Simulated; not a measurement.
**Run report: CuCl, phonon calculation**

CuCl (P6₃mc, 4 atoms in the cell), computed with DFT, PBEsol, PAW with the program's default frozen-core files, scalar-relativistic; harmonic phonons by finite displacements, no spin polarisation.

The structure derives from an entry of the Crystallography Open Database. It belongs to a series of runs on one base structure; here: zone-centre phonons by PAW under 7 GPa. Figures and captions count atoms from 1; the log counts them from 0 in places.

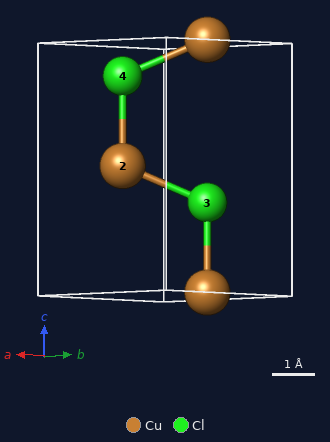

**Figure 1.** The structure (ball-and-stick view of the cell of the calculation, seen at an oblique angle; atoms are numbered from 1 in the order of the input). Near neighbours in the crystal (not all of them lie inside the picture): Cu has 4 Cl at 2.19 to 2.24 Å; Cl has 4 Cu at 2.19 to 2.24 Å.

## Results in brief

| quantity | value |
| --- | --- |
| outcome | converged |
| space group (tolerance 0.01 Å) | P6₃mc (186) |
| electrons treated | 52 |
| free energy | −15300.4946 eV |
| Fermi energy | 9.508 eV |
| gap on the k-point mesh | 0.84 eV |
| largest force (length of the vector) | under 0.001 eV/Å |
| hardware | 1 thread of Arm Neoverse V2, 24 GiB of memory available, shared host |
| wall time | 33 s |
| peak memory | 0.35 GiB |

## Input file
```yaml
crystal:
  lattice:
    - [3.5580636963, 0.0, 0.0]
    - [-1.77903184815, 3.08137354928, 0.0]
    - [0.0, 0.0, 6.14912068436]
  atoms:
    - { symbol: Cu, position: [0.333333333333, 0.666666666667, 0.014690547984] }
    - { symbol: Cu, position: [0.666666666667, 0.333333333333, 0.514690547984] }
    - { symbol: Cl, position: [0.333333333333, 0.666666666667, 0.370309452016] }
    - { symbol: Cl, position: [0.666666666667, 0.333333333333, 0.870309452016] }
kpoints:
  mp_grid: { grid: [6, 6, 4] }
scf:
  occupations: { method: fixed }
hamiltonian:
  xc: pbesol
  pseudopotentials: { kind: paw }
phonons:
  supercell: [1, 1, 1]
```

Launched with:
```bash
dft run input.yaml --threads 1 --pin off --max-ram 3072MiB --backend cpu --events-out ev --progress --plain --runs-dir out
```

## Output
```
Engine: dft, aarch64-unknown-linux-gnu
Pseudopotentials: kind: paw
Pseudopotential: Cu, paw, valence charge 19, recommended cutoff 420 eV (normal), Cu.paw
Pseudopotential: Cl, paw, valence charge 7, recommended cutoff 420 eV (normal), Cl.paw
Functional definition: PBEsol
  exchange = pbesol_x
  correlation = pbesol_c
Crystal: 4 atoms, lattice volume = 67.417 Å³
Basis set: ecut = 420 eV, 1299 PW (Γ), exchange–correlation on 48×48×90 points (8 copies of the dense FFT grid, shifted against one another)
Bands: 32, of which v1, the nominal top of the filled ones, is band 26 counted from 1 (25 counted from 0)
Symmetry: 12 space group operations
k-points: 21 of 144 (time reversal used)
Non-local potential: Cu, projectors of the file, l = 0: 3, l = 1: 2, l = 2: 3, l = 3: 1
Non-local potential: Cl, projectors of the file, l = 0: 2, l = 1: 2, l = 2: 2
PAW form: soft (Blöchl's): semilocal exchange-correlation on the pseudo side does not see the compensation charge
PAW frozen core: Cu, regenerated for the run's functional, and the local potential with it (the file was generated under x = pbe(κ = 0.804, μ = 0.2195149727645171), c = pbe(β = 0.06672455060314922))
PAW frozen core: Cl, regenerated for the run's functional, and the local potential with it (the file was generated under x = pbe(κ = 0.804, μ = 0.2195149727645171), c = pbe(β = 0.06672455060314922))
PAW one-centre angular grid: Cu, 590 points (default); XC on 64 Gauss nodes
PAW one-centre angular grid: Cl, 110 points (default); XC on 64 Gauss nodes
Initial density: superposition of atomic densities (neutral atoms: chi_scale 0, normalization atom), corrected by the library's trained network
Initial wavefunctions: pseudopotential atomic-orbital guess
Functional: x = pbesol(κ = 0.804, μ = 0.12345679012345678), c = pbesol(β = 0.046)
SCF iter   1: F=—  HF=-15300.519041 eV  |F-HF|=—  |Δ(HF+E_count)|=         —  Δρ=1.57e-2  dr2=1.00e-1  ethr=1.77e-3  ⟨swp⟩=5.0  Hψ=2445  notcnv=0  defer=80
preconditioner: auto → Resta (q_TF=auto, 2.613 Å⁻¹)  ε∞=7.9  [insulator: Δε(μ)=0.690 eV  Ē_g=10.355 eV  n_scr=22 (ndim 8)  ℏωp=27.1 eV  f_vac=0.087  ε∞_Penn≈7.9]
SCF iter   2: F=—  HF=-15300.509466 eV  |F-HF|=—  |Δ(HF+E_count)|=   9.58e-3  Δρ=9.45e-3  dr2=3.71e-2  ethr=1.93e-4  ⟨swp⟩=2.5  Hψ=1376  notcnv=0  defer=81
SCF iter   3: F=—  HF=-15300.495927 eV  |F-HF|=—  |Δ(HF+E_count)|=   1.35e-2  Δρ=3.20e-3  dr2=6.22e-3  ethr=7.13e-5  ⟨swp⟩=2.9  Hψ=1201  notcnv=0  defer=82
SCF iter   4: F=—  HF=-15300.494497 eV  |F-HF|=—  |Δ(HF+E_count)|=   1.43e-3  Δρ=5.43e-4  dr2=2.39e-4  ethr=1.20e-5  ⟨swp⟩=2.0  Hψ=1017  notcnv=0  defer=82
SCF iter   5: F=—  HF=-15300.494608 eV  |F-HF|=—  |Δ(HF+E_count)|=   1.11e-4  Δρ=2.04e-4  dr2=2.73e-5  ethr=4.60e-7  ⟨swp⟩=2.0  Hψ=989  notcnv=0  defer=81
SCF iter   6: F=—  HF=-15300.494614 eV  |F-HF|=—  |Δ(HF+E_count)|=   6.13e-6  Δρ=3.87e-5  dr2=7.79e-7  ethr=5.25e-8  ⟨swp⟩=2.1  Hψ=997  notcnv=0  defer=38
SCF iter   7: F=—  HF=-15300.494618 eV  |F-HF|=—  |Δ(HF+E_count)|=   3.70e-6  Δρ=3.79e-5  dr2=7.10e-7  ethr=1.50e-9  ⟨swp⟩=2.0  Hψ=1142  notcnv=0  defer=38
SCF iter   8: F=—  HF=-15300.494618 eV  |F-HF|=—  |Δ(HF+E_count)|=   3.27e-7  Δρ=5.23e-6  dr2=1.40e-8  ethr=1.37e-9  ⟨swp⟩=2.0  Hψ=970  notcnv=0  defer=38
SCF iter   9: F=—  HF=-15300.494618 eV  |F-HF|=—  |Δ(HF+E_count)|=   1.83e-8  Δρ=1.30e-6  dr2=1.21e-9  ethr=2.68e-11  ⟨swp⟩=2.0  Hψ=923  notcnv=0  defer=38
SCF iter  10: F=-15300.494618 eV  HF=-15300.494618 eV  |F-HF|=5.28e-11  |Δ(HF+E_count)|=   1.62e-9  Δρ=2.35e-7  dr2=4.62e-11  ethr=1.00e-12  ⟨swp⟩=8.9  Hψ=3796  notcnv=0
SCF 1 converged in 10 iterations: F = -15300.494618 eV  dr2 = 4.62e-11
  greatest PAW one-centre occupation: 1.000 electrons in one spin orbital (limit 2), on the Cu atom at site 1 (counted from 0), in its partial waves of l = 0
Symmetry: 2 space group operations
k-points: 47 of 144 (time reversal used)
Initial density: handed on by an earlier stage of this run
Initial wavefunctions: those handed on with the density
iter 1 solved again at ethr=1.03e-8 eV; its pass at ethr=3.10e-3 eV (dr2=5.34e-6 eV) is discarded
SCF iter   1: F=—  HF=-15300.494610 eV  |F-HF|=—  |Δ(HF+E_count)|=         —  Δρ=1.69e-4  dr2=1.27e-5  ethr=1.03e-8  ⟨swp⟩=3.0  Hψ=6892  notcnv=0  defer=141
eigensolver tolerance schedule calibrated: the retry pair's looser diagonalisation under-reported the residual by θ = 0.58 (0.11/decade); ethr = c·dr2/N_el runs at the constant in force after the calibration composes with the one it found (an armed cap, an earlier calibration), c = 8.9e-2
preconditioner: auto → Resta (q_TF=auto, 2.613 Å⁻¹)  ε∞=7.7  [insulator: Δε(μ)=0.840 eV  Ē_g=10.450 eV  n_scr=22 (ndim 8)  ℏωp=27.1 eV  f_vac=0.074  ε∞_Penn≈7.7]
SCF iter   2: F=—  HF=-15300.494592 eV  |F-HF|=—  |Δ(HF+E_count)|=   1.87e-5  Δρ=9.11e-5  dr2=4.17e-6  ethr=1.03e-8  ⟨swp⟩=2.4  Hψ=2074  notcnv=0  defer=82
SCF iter   3: F=—  HF=-15300.494604 eV  |F-HF|=—  |Δ(HF+E_count)|=   1.21e-5  Δρ=5.69e-5  dr2=1.25e-6  ethr=7.16e-9  ⟨swp⟩=2.0  Hψ=2179  notcnv=0  defer=82
SCF iter   4: F=—  HF=-15300.494603 eV  |F-HF|=—  |Δ(HF+E_count)|=   3.73e-7  Δρ=1.09e-5  dr2=6.78e-8  ethr=2.15e-9  ⟨swp⟩=2.8  Hψ=2555  notcnv=0  defer=82
SCF iter   5: F=—  HF=-15300.494603 eV  |F-HF|=—  |Δ(HF+E_count)|=  2.36e-10  Δρ=2.35e-6  dr2=6.89e-9  ethr=1.16e-10  ⟨swp⟩=2.1  Hψ=2140  notcnv=0  defer=82
SCF iter   6: F=—  HF=-15300.494603 eV  |F-HF|=—  |Δ(HF+E_count)|=  9.31e-10  Δρ=2.18e-6  dr2=2.36e-9  ethr=1.18e-11  ⟨swp⟩=2.0  Hψ=2168  notcnv=0  defer=82
SCF iter   7: F=—  HF=-15300.494603 eV  |F-HF|=—  |Δ(HF+E_count)|=  4.73e-11  Δρ=1.99e-6  dr2=1.71e-9  ethr=4.05e-12  ⟨swp⟩=2.0  Hψ=2642  notcnv=0  defer=82
SCF iter   8: F=—  HF=-15300.494603 eV  |F-HF|=—  |Δ(HF+E_count)|=  2.91e-10  Δρ=6.17e-7  dr2=2.05e-10  ethr=2.93e-12  ⟨swp⟩=2.0  Hψ=1892  notcnv=0  defer=82
SCF iter   9: F=—  HF=-15300.494603 eV  |F-HF|=—  |Δ(HF+E_count)|=  9.09e-12  Δρ=1.11e-7  dr2=1.01e-11  ethr=1.00e-12  ⟨swp⟩=2.3  Hψ=1878  notcnv=0  defer=82
SCF iter  10: F=-15300.494603 eV  HF=-15300.494603 eV  |F-HF|=1.82e-12  |Δ(HF+E_count)|=  3.64e-12  Δρ=3.81e-8  dr2=8.66e-13  ethr=1.00e-12  ⟨swp⟩=5.0  Hψ=6073  notcnv=0
SCF 2 converged in 10 iterations: F = -15300.494603 eV  dr2 = 8.66e-13
iter 1 solved again at ethr=3.69e-12 eV; its pass at ethr=3.10e-3 eV (dr2=1.92e-9 eV) is discarded
SCF iter   1: F=—  HF=-15300.494606 eV  |F-HF|=—  |Δ(HF+E_count)|=         —  Δρ=3.63e-6  dr2=2.79e-9  ethr=3.69e-12  ⟨swp⟩=2.2  Hψ=6132  notcnv=0  defer=82
preconditioner: auto → Resta (q_TF=auto, 2.613 Å⁻¹)  ε∞=7.7  [insulator: Δε(μ)=0.837 eV  Ē_g=10.449 eV  n_scr=22 (ndim 8)  ℏωp=27.1 eV  f_vac=0.074  ε∞_Penn≈7.7]
SCF iter   2: F=—  HF=-15300.494603 eV  |F-HF|=—  |Δ(HF+E_count)|=   2.52e-6  Δρ=2.33e-6  dr2=7.72e-10  ethr=3.69e-12  ⟨swp⟩=2.2  Hψ=2662  notcnv=0  defer=82
SCF iter   3: F=—  HF=-15300.494603 eV  |F-HF|=—  |Δ(HF+E_count)|=  1.26e-10  Δρ=1.36e-6  dr2=3.82e-10  ethr=1.48e-12  ⟨swp⟩=2.0  Hψ=2644  notcnv=0  defer=82
SCF iter   4: F=—  HF=-15300.494603 eV  |F-HF|=—  |Δ(HF+E_count)|=  1.04e-10  Δρ=4.46e-7  dr2=4.89e-11  ethr=1.00e-12  ⟨swp⟩=2.1  Hψ=2007  notcnv=0  defer=82
SCF iter   5: F=—  HF=-15300.494603 eV  |F-HF|=—  |Δ(HF+E_count)|=  2.91e-11  Δρ=2.03e-7  dr2=1.82e-11  ethr=1.00e-12  ⟨swp⟩=1.0  Hψ=1422  notcnv=0  defer=82
SCF iter   6: F=—  HF=-15300.494603 eV  |F-HF|=—  |Δ(HF+E_count)|=  7.28e-12  Δρ=1.92e-7  dr2=1.65e-11  ethr=1.00e-12  ⟨swp⟩=1.0  Hψ=1422  notcnv=0  defer=82
SCF iter   7: F=-15300.494603 eV  HF=-15300.494603 eV  |F-HF|=0.00e0  |Δ(HF+E_count)|=    0.00e0  Δρ=3.08e-8  dr2=5.14e-13  ethr=1.00e-12  ⟨swp⟩=4.0  Hψ=6316  notcnv=0
SCF 3 converged in 7 iterations: F = -15300.494603 eV  dr2 = 5.14e-13
  greatest PAW one-centre occupation: 1.000 electrons in one spin orbital (limit 2), on the Cu atom at site 0 (counted from 0), in its partial waves of l = 0
iter 1 solved again at ethr=2.48e-8 eV; its pass at ethr=3.10e-3 eV (dr2=1.29e-5 eV) is discarded
SCF iter   1: F=—  HF=-15300.494589 eV  |F-HF|=—  |Δ(HF+E_count)|=         —  Δρ=1.39e-4  dr2=9.96e-6  ethr=2.48e-8  ⟨swp⟩=2.0  Hψ=5689  notcnv=0  defer=177
preconditioner: auto → Resta (q_TF=auto, 2.613 Å⁻¹)  ε∞=7.7  [insulator: Δε(μ)=0.838 eV  Ē_g=10.450 eV  n_scr=22 (ndim 8)  ℏωp=27.1 eV  f_vac=0.074  ε∞_Penn≈7.7]
SCF iter   2: F=—  HF=-15300.494589 eV  |F-HF|=—  |Δ(HF+E_count)|=   1.75e-7  Δρ=7.89e-5  dr2=2.23e-6  ethr=1.92e-8  ⟨swp⟩=2.0  Hψ=1901  notcnv=0  defer=82
SCF iter   3: F=—  HF=-15300.494599 eV  |F-HF|=—  |Δ(HF+E_count)|=   9.71e-6  Δρ=6.37e-5  dr2=2.06e-6  ethr=4.29e-9  ⟨swp⟩=2.0  Hψ=2621  notcnv=0  defer=82
SCF iter   4: F=—  HF=-15300.494598 eV  |F-HF|=—  |Δ(HF+E_count)|=   4.12e-7  Δρ=1.04e-5  dr2=6.47e-8  ethr=3.97e-9  ⟨swp⟩=2.0  Hψ=1914  notcnv=0  defer=82
SCF iter   5: F=—  HF=-15300.494598 eV  |F-HF|=—  |Δ(HF+E_count)|=   7.44e-9  Δρ=5.51e-6  dr2=1.41e-8  ethr=1.24e-10  ⟨swp⟩=2.0  Hψ=2147  notcnv=0  defer=82
SCF iter   6: F=—  HF=-15300.494598 eV  |F-HF|=—  |Δ(HF+E_count)|=  3.98e-10  Δρ=4.62e-6  dr2=9.06e-9  ethr=2.71e-11  ⟨swp⟩=2.1  Hψ=2614  notcnv=0  defer=82
SCF iter   7: F=—  HF=-15300.494598 eV  |F-HF|=—  |Δ(HF+E_count)|=   1.62e-9  Δρ=1.87e-6  dr2=1.84e-9  ethr=1.74e-11  ⟨swp⟩=2.0  Hψ=1888  notcnv=0  defer=82
SCF iter   8: F=—  HF=-15300.494598 eV  |F-HF|=—  |Δ(HF+E_count)|=  5.46e-11  Δρ=5.44e-7  dr2=1.88e-10  ethr=3.54e-12  ⟨swp⟩=2.0  Hψ=1896  notcnv=0  defer=82
SCF iter   9: F=—  HF=-15300.494598 eV  |F-HF|=—  |Δ(HF+E_count)|=  7.28e-12  Δρ=1.10e-7  dr2=7.14e-12  ethr=1.00e-12  ⟨swp⟩=2.6  Hψ=2128  notcnv=0  defer=82
SCF iter  10: F=-15300.494598 eV  HF=-15300.494598 eV  |F-HF|=5.46e-12  |Δ(HF+E_count)|=  1.82e-12  Δρ=3.44e-8  dr2=7.64e-13  ethr=1.00e-12  ⟨swp⟩=5.0  Hψ=5970  notcnv=0
SCF 4 converged in 10 iterations: F = -15300.494598 eV  dr2 = 7.64e-13
iter 1 solved again at ethr=2.37e-12 eV; its pass at ethr=3.10e-3 eV (dr2=1.23e-9 eV) is discarded
SCF iter   1: F=—  HF=-15300.494601 eV  |F-HF|=—  |Δ(HF+E_count)|=         —  Δρ=1.82e-6  dr2=1.02e-9  ethr=2.37e-12  ⟨swp⟩=3.0  Hψ=6487  notcnv=0  defer=82
preconditioner: auto → Resta (q_TF=auto, 2.613 Å⁻¹)  ε∞=7.7  [insulator: Δε(μ)=0.840 eV  Ē_g=10.449 eV  n_scr=22 (ndim 8)  ℏωp=27.1 eV  f_vac=0.074  ε∞_Penn≈7.7]
SCF iter   2: F=—  HF=-15300.494598 eV  |F-HF|=—  |Δ(HF+E_count)|=   2.61e-6  Δρ=8.54e-7  dr2=2.17e-10  ethr=1.97e-12  ⟨swp⟩=2.9  Hψ=2848  notcnv=0  defer=82
SCF iter   3: F=—  HF=-15300.494598 eV  |F-HF|=—  |Δ(HF+E_count)|=  6.91e-11  Δρ=5.69e-7  dr2=1.31e-10  ethr=1.00e-12  ⟨swp⟩=2.0  Hψ=1825  notcnv=0  defer=82
SCF iter   4: F=—  HF=-15300.494598 eV  |F-HF|=—  |Δ(HF+E_count)|=  6.18e-11  Δρ=4.14e-7  dr2=7.30e-11  ethr=1.00e-12  ⟨swp⟩=2.0  Hψ=1891  notcnv=0  defer=82
SCF iter   5: F=—  HF=-15300.494598 eV  |F-HF|=—  |Δ(HF+E_count)|=    0.00e0  Δρ=1.09e-7  dr2=8.17e-12  ethr=1.00e-12  ⟨swp⟩=1.0  Hψ=1422  notcnv=0  defer=82
SCF iter   6: F=—  HF=-15300.494598 eV  |F-HF|=—  |Δ(HF+E_count)|=  3.64e-12  Δρ=1.63e-7  dr2=1.07e-11  ethr=1.00e-12  ⟨swp⟩=5.1  Hψ=6031  notcnv=0
SCF iter   7: F=-15300.494598 eV  HF=-15300.494598 eV  |F-HF|=3.64e-12  |Δ(HF+E_count)|=    0.00e0  Δρ=2.07e-8  dr2=1.79e-13  ethr=1.00e-12  ⟨swp⟩=4.0  Hψ=6112  notcnv=0
SCF 5 converged in 7 iterations: F = -15300.494598 eV  dr2 = 1.79e-13
SCF converged after 10 iterations
Free energy (F): -15300.494618 eV
Harris-Foulkes:  -15300.494618 eV  (|F-HF|=5.28e-11)
Internal energy: -15300.494618 eV  (E = F + TS)
E sigma→0 (E₀):  -15300.494618 eV
Fermi energy:    9.507933 eV
--- Per-component energies (eV) ---
  E_band       = -953.156729
  E_kinetic    = 928.822689
  E_local      = -11203.715003  (includes V_loc(G=0)·N_el)
  E_nonlocal   = 871.205601
  E_hartree    = 4930.105127
  E_xc         = -387.908620
  E_vxc        = -471.008544  (∫ρ·V_xc dr)
  E_paw        = -4561.090127  (= ΣΔE_a)
  E_vpaw       = -938.672428  (= ΣTr[D̂ρ^β])
  E_aug_tail   = 0.000701  (compensation charges beyond the density's cutoff)
  E_ewald      = -5878.484254
  E_core_change = 0.569269  (= ΣΔE_core)
  E_smearing   = -0.000000  (= −TS)
  E_closure    = 0.000000  (closes the sum)
  Σ components = -15300.494618   (vs F -15300.494618, Δ=0.00e0)
--- Forces (eV/Å), atoms counted from 1 ---
  atom   1  Cu    -0.00000000     0.00000000     0.00000138
  atom   2  Cu     0.00000000    -0.00000000     0.00000138
  atom   3  Cl    -0.00000000    -0.00000000    -0.00000132
  atom   4  Cl    -0.00000000     0.00000000    -0.00000132
  max |Σ_I F_I| component: 1.35e-7 eV/Å
--- Band table (eV; the first three rows and the last of 21) ---
  k-point 0: bands = ["-101.8200", "-101.8199", "-59.4148", "-59.4137", "-59.3861", "-59.3861", "-59.3859", "-59.3859", "-8.3467", "-7.7260", "1.6978", "3.5965", "4.0584", "4.0584", "4.1889", "4.1889", "7.2848", "7.2848", "7.3973", "7.5045", "7.5045", "8.6253", "8.6253", "9.4426", "9.5079", "9.5079", "10.3479", "12.8818", "15.6991", "16.4312", "16.4312", "16.7485"]
  k-point 1: bands = ["-101.8200", "-101.8199", "-59.4146", "-59.4139", "-59.3860", "-59.3860", "-59.3859", "-59.3859", "-8.2635", "-7.8257", "1.9471", "3.2753", "4.0731", "4.0731", "4.1650", "4.1650", "7.3272", "7.3272", "7.4878", "7.4878", "7.6130", "8.7333", "8.7333", "8.8887", "9.3606", "9.3606", "11.1569", "12.7711", "15.4805", "16.2222", "16.5029", "16.5029"]
  k-point 2: bands = ["-101.8199", "-101.8199", "-59.4142", "-59.4142", "-59.3860", "-59.3860", "-59.3860", "-59.3860", "-8.0528", "-8.0528", "2.5774", "2.5774", "4.1145", "4.1145", "4.1145", "4.1145", "7.4193", "7.4193", "7.4193", "7.4193", "8.1747", "8.1747", "9.0284", "9.0284", "9.0284", "9.0284", "12.2404", "12.2404", "15.4807", "15.4807", "16.7873", "16.7873"]
  k-point 20: bands = ["-101.8199", "-101.8199", "-59.4141", "-59.4141", "-59.3870", "-59.3870", "-59.3868", "-59.3868", "-7.4594", "-7.4594", "2.3393", "2.3393", "2.9677", "2.9677", "3.9489", "3.9489", "7.2478", "7.2478", "7.4777", "7.4777", "7.8042", "7.8042", "7.9596", "7.9596", "8.4154", "8.4154", "14.0394", "14.0394", "14.8912", "14.8912", "16.4153", "16.4153"]
--- Phonons: 4 displaced members + reference (amplitude 0.0025 Å, Σ member SCF iterations 34) ---
  symmetry images taken by strict's conditions (phonons.symmetry_images: auto; settled by no image being taken that strict refuses)
  ASR residual: 7.403e-5 → 0.000e0 eV/Å²; symmetrization residual: 6.739e-5 eV/Å²
  largest component of a force at the reference: 1.4e-6 eV/Å
  ASR residual per site (eV/Å²): 4.48e-5 4.48e-5 7.40e-5 7.40e-5
  Γ frequencies (cm⁻¹): 0.00 0.00 0.00 16.81 16.81 152.64 210.79 210.79 238.83 238.83 262.43 330.50
  density of states and harmonic sums: on the 20×20×10 q-mesh, interpolated from the force constants of a 1×1×1 supercell (no non-analytic term)
  largest difference from the sums on the solved wave vectors: F 2.92e-1 eV, S 5.51e-4 and C_V 2.58e-4 eV/K
  zero-point energy: 0.124187 eV/cell   skipped modes (ω ≤ 0): 3   left out of the sums: 6.25e-5 of the cell's modes: C_V's classical limit lies that fraction below 3 k_B per atom; for a crystal, a wire or a layer, F and S can be off by more, and a phonons.interpolated_qmesh denser along its periods is the remedy for the sampling
```

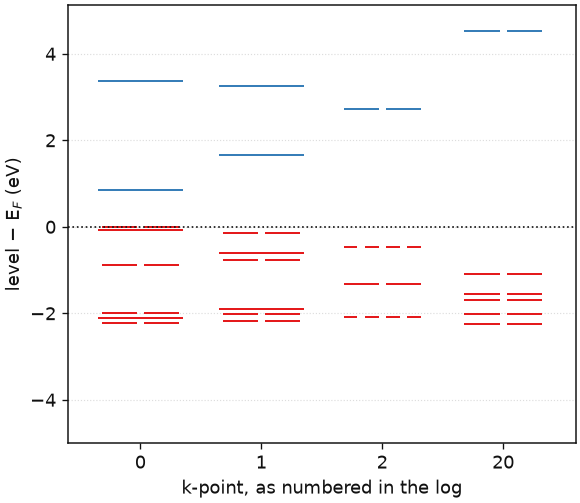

**Figure 2.** Kohn–Sham levels near the Fermi level (dotted) at the few k-points that the log prints; levels within 0.02 eV of each other stand side by side. Among these points the highest filled and lowest empty levels are 0.84 eV apart, which is the gap on the mesh.
